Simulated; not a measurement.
Single-point calculation, with input and output: Cs$_{2}$Cl$_{2}$ (charge +1)

Cs$_{2}$Cl$_{2}$, charge +1, multiplicity 2, computed with UKS SVWN5/def2-mTZVP.

Some settings of this run were made unusual or wrong on purpose. The geometry comes from this level: r2SCAN-D4/def2-TZVP.

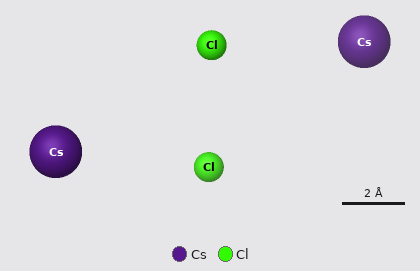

Fig. 1: The structure (ball-and-stick view, seen at an oblique angle).

**Input**
```yaml
crystal:
  periodic: [false, false, false]
  atoms:
    - {symbol: Cs, position_ang: [5.127736, -2.002050, 2.073955]}
    - {symbol: Cs, position_ang: [-4.763443, 1.948628, -2.070320]}
    - {symbol: Cl, position_ang: [-0.793029, -2.669815, -0.464034]}
    - {symbol: Cl, position_ang: [0.781761, 2.119476, 0.551978]}
basis:
  gaussian: {orbitals: def2-mTZVP}
total_charge: 1
magnetization: {spin_polarized: true, initial_magnetization: 1}
hamiltonian: {xc: {name: SVWN5}, pseudopotentials: {relativity: scalar}}
output: {forces: true}
```

Machine: 4 threads of Arm Neoverse V1, 23 GiB of memory available, shared host.

Run as:
```bash
dft run in.yaml --threads 4 --pin off --events-out ev --progress --plain --max-ram 3916MiB
```

**Log**
```
Functional definition: SVWN5
  name "SVWN5"
  cite "Dirac, Proc. Camb. Phil. Soc. 26, 376 (1930) doi:10.1017/S0305004100016108"
  cite "Slater, Phys. Rev. 81, 385 (1951) doi:10.1103/PhysRev.81.385"
  cite "Vosko, Wilk & Nusair, Can. J. Phys. 58, 1200 (1980) doi:10.1139/p80-159"
  exchange = slater_x
  correlation = vwn5_c
1094 factors; their error is unknown
mean field evaluation 1: about -26113.4005 eV, gradient 3.5e1 eV
mean field evaluation 2: about -25937.9885 eV, gradient 6.7e1 eV
mean field evaluation 4: about -26116.3795 eV, gradient 2.5e1 eV
mean field evaluation 8: about -26119.1867 eV, gradient 1.3e1 eV
mean field evaluation 16: about -26121.8839 eV, gradient 3.0e-2 eV
mean field evaluation 32: about -26120.0652 eV, gradient 1.1e1 eV
mean field evaluation 64: about -26121.8820 eV, gradient 5.0e-1 eV
mean field evaluation 96: about -26121.8656 eV, gradient 3.4e-1 eV
mean field -26121.88395154 eV, -959.9615291700 hartree, gradient 1.7e-6 eV, S^2 0.750919; 10 other end points of the search recorded, 0 dependent functions left out
the calculation of the forces begins
reference -26121.88416651 eV, -959.9615370701 hartree; 26, 25 occupied and 76, 77 virtual orbitals, 1094 factors
Total energy: -26121.88416651 eV, -959.9615370701 hartree
Relativity: scalar
Atom 0 at     5.127736    -2.002050     2.073955 Å, force    -0.215624     0.083883    -0.082080 eV/Å
Atom 1 at    -4.763443     1.948628    -2.070320 Å, force     0.218178    -0.096140     0.099729 eV/Å
Atom 2 at    -0.793029    -2.669815    -0.464034 Å, force     0.029382     0.118723     0.012967 eV/Å
Atom 3 at     0.781761     2.119476     0.551978 Å, force    -0.031937    -0.106466    -0.030617 eV/Å
Dipole moment:     0.211877     0.231922    -0.057087 e Å
```

**Outcome**

| quantity | value |
| --- | --- |
| outcome | converged |
| total energy | −26121.8842 eV |
| ⟨S²⟩ | 0.751 |
| SCF solution under orbital rotations | stable |
| largest force (length of the vector) | 0.258 eV/Å |
| wall time | 6 s (CPU time 21 s) |
| peak memory | 0.33 GiB |

**What went wrong**

A setting was made wrong on purpose: the coordinates are scaled as if typed in the wrong unit. The program still converged, but the numbers can't be taken as results for the intended system.
